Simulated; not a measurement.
# Run report: YbIn₁₅O₂₄ (charge −1), single-point calculation (part 1 of 5)

System: YbIn₁₅O₂₄ (defect cell, 40 atoms in the cell, total charge −1).
Method: DFT PBE+U, scalar-relativistic, plane waves, PAW, Ueff = 6 eV on Yb f, spin-polarised.

The structure derives from a Materials Project entry. It belongs to a series of runs on one base structure; here: search for the state of the open shells.

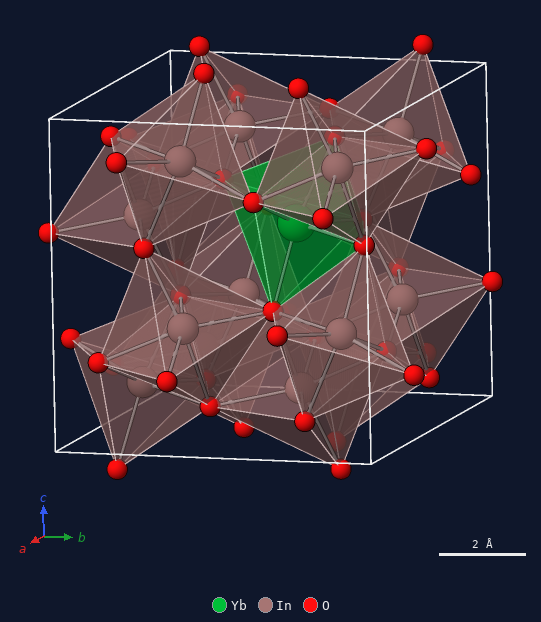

Figure 1. The structure as given in the input (polyhedral view of the cell of the calculation, seen slightly off an axis; polyhedra are completed across the faces of the cell). An atom can appear more than once, as a periodic image.

Results in brief:

- outcome: converged
- electrons treated: 364
- free energy: −111374.9378 eV
- Fermi energy: 9.701 eV
- gap on the k-point mesh: 0.06 eV
- net moment of the cell: −0.03 μB
- integrated absolute moment: 2.00 μB
- largest force (length of the vector): 0.577 eV/Å
- hardware: 8 threads of Arm Neoverse V1, 24 GiB of memory available, shared host
- wall time: 100 s (CPU time 12 min)
- peak memory: 1.3 GiB

Remarks:

The k-point mesh is coarse (a preliminary or cheap run), so energies and forces are approximate. The electronic state found may not be the lowest one. Notes on the run: the state was not tested for a lower one. The cell is charged and computed with a neutralising background, so its energy and pressure depend on the cell and aren't those of a real crystal. So coarse a mesh can miss the band edges, so the true gap of this method can be much smaller, or zero. DFT+U on an f shell has many self-consistent states, and spin–orbit coupling is left out here.

Input file:
```yaml
crystal:
  lattice:
    - [-5.5752347576, -3.2188632881, 4.9190318982]
    - [5.5752347576, -3.2188632881, 4.9190318982]
    - [0.0, 6.4377265762, 4.9190318982]
  atoms:
    - { symbol: Yb, position: [0.6367399518, 0.6367399518, 0.6367399518], spin: 1.0 }
    - { symbol: In, position: [0.1422076585, 0.1418366407, 0.6435550517] }
    - { symbol: In, position: [0.1418366407, 0.6435550517, 0.1422076585] }
    - { symbol: In, position: [0.6435550517, 0.1422076585, 0.1418366407] }
    - { symbol: In, position: [0.8549592433, 0.8549592433, 0.8549592433] }
    - { symbol: In, position: [0.3569092692, 0.35446576, 0.8586766275] }
    - { symbol: In, position: [0.35446576, 0.8586766275, 0.3569092692] }
    - { symbol: In, position: [0.8586766275, 0.3569092692, 0.35446576] }
    - { symbol: In, position: [0.3568210974, 0.3568210974, 0.3568210974] }
    - { symbol: In, position: [0.8564585678, 0.8569223843, 0.3573865133] }
    - { symbol: In, position: [0.8569223843, 0.3573865133, 0.8564585678] }
    - { symbol: In, position: [0.3573865133, 0.8564585678, 0.8569223843] }
    - { symbol: In, position: [0.1420433532, 0.1420433532, 0.1420433532] }
    - { symbol: In, position: [0.6442777477, 0.6434146814, 0.1428289749] }
    - { symbol: In, position: [0.6434146814, 0.1428289749, 0.6442777477] }
    - { symbol: In, position: [0.1428289749, 0.6442777477, 0.6434146814] }
    - { symbol: O, position: [0.6016604903, 0.2515506709, 0.39842167] }
    - { symbol: O, position: [0.099658836, 0.7492721367, 0.3965204078] }
    - { symbol: O, position: [0.1024689728, 0.2506492027, 0.8988080893] }
    - { symbol: O, position: [0.6021934691, 0.7498075696, 0.8945438988] }
    - { symbol: O, position: [0.2515506709, 0.39842167, 0.6016604903] }
    - { symbol: O, position: [0.7498075696, 0.8945438988, 0.6021934691] }
    - { symbol: O, position: [0.7492721367, 0.3965204078, 0.099658836] }
    - { symbol: O, position: [0.2506492027, 0.8988080893, 0.1024689728] }
    - { symbol: O, position: [0.39842167, 0.6016604903, 0.2515506709] }
    - { symbol: O, position: [0.8988080893, 0.1024689728, 0.2506492027] }
    - { symbol: O, position: [0.8945438988, 0.6021934691, 0.7498075696] }
    - { symbol: O, position: [0.3965204078, 0.099658836, 0.7492721367] }
    - { symbol: O, position: [0.3938515871, 0.7522811895, 0.6023207463] }
    - { symbol: O, position: [0.9007149141, 0.2545035618, 0.6006512329] }
    - { symbol: O, position: [0.9010321184, 0.7544363152, 0.0995035554] }
    - { symbol: O, position: [0.397910813, 0.2473565115, 0.1033890987] }
    - { symbol: O, position: [0.6023207463, 0.3938515871, 0.7522811895] }
    - { symbol: O, position: [0.0995035554, 0.9010321184, 0.7544363152] }
    - { symbol: O, position: [0.1033890987, 0.397910813, 0.2473565115] }
    - { symbol: O, position: [0.6006512329, 0.9007149141, 0.2545035618] }
    - { symbol: O, position: [0.7522811895, 0.6023207463, 0.3938515871] }
    - { symbol: O, position: [0.2473565115, 0.1033890987, 0.397910813] }
    - { symbol: O, position: [0.2545035618, 0.6006512329, 0.9007149141] }
    - { symbol: O, position: [0.7544363152, 0.0995035554, 0.9010321184] }
  host:
    lattice:
      - [2.7876173788, 1.6094316441, 4.9190318982]
      - [-2.7876173788, 1.6094316441, 4.9190318982]
      - [0.0, -3.2188632881, 4.9190318982]
    atoms:
      - { symbol: In, position: [0.6427971166, 0.6427971166, 0.6427971166] }
      - { symbol: In, position: [0.8572028834, 0.8572028834, 0.8572028834] }
      - { symbol: In, position: [0.3572028834, 0.3572028834, 0.3572028834] }
      - { symbol: In, position: [0.1427971166, 0.1427971166, 0.1427971166] }
      - { symbol: O, position: [0.0465672034, 0.75, 0.4534327966] }
      - { symbol: O, position: [0.75, 0.4534327966, 0.0465672034] }
      - { symbol: O, position: [0.4534327966, 0.0465672034, 0.75] }
      - { symbol: O, position: [0.9534327966, 0.25, 0.5465672034] }
      - { symbol: O, position: [0.5465672034, 0.9534327966, 0.25] }
      - { symbol: O, position: [0.25, 0.5465672034, 0.9534327966] }
total_charge: -1
basis:
  ecutwfc: 420
  xc_grid: 2
kpoints:
  mp_grid: { grid: [1, 1, 1], shift: [0.0, 0.0, 0.0] }
hamiltonian:
  xc: pbe
  hubbard: { sites: [{ species: Yb, l: f, u_eff: 6.0 }] }
scf:
  occupations: { method: gaussian, width: 0.02 }
output:
  forces: true
  stress: false
  eigenvalues: true
  populations: true
  hubbard: { sites: [{ species: Yb, l: f }] }
magnetization:
  spin_polarized: true
```

Launch command:
```bash
dft run input.yaml --threads 8 --pin off --max-ram 16384MiB --backend cpu --events-out ev --progress --plain --runs-dir out
```

Log:
```
Yb: projections on atomic orbitals take those of the free atom [Kr 4d10] 4f14 5s2 5p6 5d0 6s2, of charge +0.00 (hamiltonian.pseudopotentials.projection_atoms); the dataset's partial waves leave at most 1.5e-4 of an orbital's norm unspanned inside its sphere
In: projections on atomic orbitals take those of the free atom [Kr] 4d10 5s2 5p1, of charge +0.00 (hamiltonian.pseudopotentials.projection_atoms); the dataset's partial waves leave at most 3.8e-6 of an orbital's norm unspanned inside its sphere
O: projections on atomic orbitals take those of the free atom [He] 2s2 2p4, of charge +0.00 (hamiltonian.pseudopotentials.projection_atoms); the dataset's partial waves leave at most 1.9e-8 of an orbital's norm unspanned inside its sphere
Engine: dft, aarch64-unknown-linux-gnu
Pseudopotentials: kind: paw
Pseudopotential: Yb, paw, valence charge 24, recommended cutoff 420 eV (normal), Yb.paw
Pseudopotential: In, paw, valence charge 13, recommended cutoff 420 eV (normal), In.paw
Pseudopotential: O, paw, valence charge 6, recommended cutoff 420 eV (normal), O.paw
Functional definition: PBE
  parameter kappa = 0.804
  parameter beta = 0.06672455060314922
  exchange = pbe_x(kappa = kappa, mu = beta*pi^2/3)
  correlation = pbe_c(beta = beta)
Crystal: 40 atoms, lattice volume = 529.659 Å³
Basis set: ecut = 420 eV, 10397 PW (Γ), exchange–correlation on 120×120×120 points (8 copies of the dense FFT grid, shifted against one another)
Bands: 223, of which v1, the nominal top of the filled ones, is band 182 counted from 1 (181 counted from 0)
Symmetry: 3 space group operations
Space group: R3 (ITA 146), of the structure as read, at distance tolerance 8.1e-5 Å
Magnetic group: BNS 146.10 (UNI 1240), of the structure as read, at distance tolerance 8.1e-5 Å
k-points: 1
Non-local potential: Yb, projectors of the file, l = 0: 3, l = 1: 2, l = 2: 2, l = 3: 3
Non-local potential: In, projectors of the file, l = 0: 2, l = 1: 2, l = 2: 2, l = 3: 2
Non-local potential: O, projectors of the file, l = 0: 2, l = 1: 2, l = 2: 1
PAW form: soft (Blöchl's): semilocal exchange-correlation on the pseudo side does not see the compensation charge
PAW one-centre angular grid: Yb, 590 points (default); XC on 64 Gauss nodes
PAW one-centre angular grid: In, 590 points (default); XC on 64 Gauss nodes
PAW one-centre angular grid: O, 110 points (default); XC on 64 Gauss nodes
Initial density: superposition of atomic densities (chi_scale 0.1, normalization cell, long waves kept (reshape's long-wave potential 0.56 eV rms))
Starting moments: Σ|m| = 1 μB on 1 of 40 sites
Initial wavefunctions: pseudopotential atomic-orbital guess
Functional: x = pbe(κ = 0.804, μ = 0.2195149727645171), c = pbe(β = 0.06672455060314922)
```
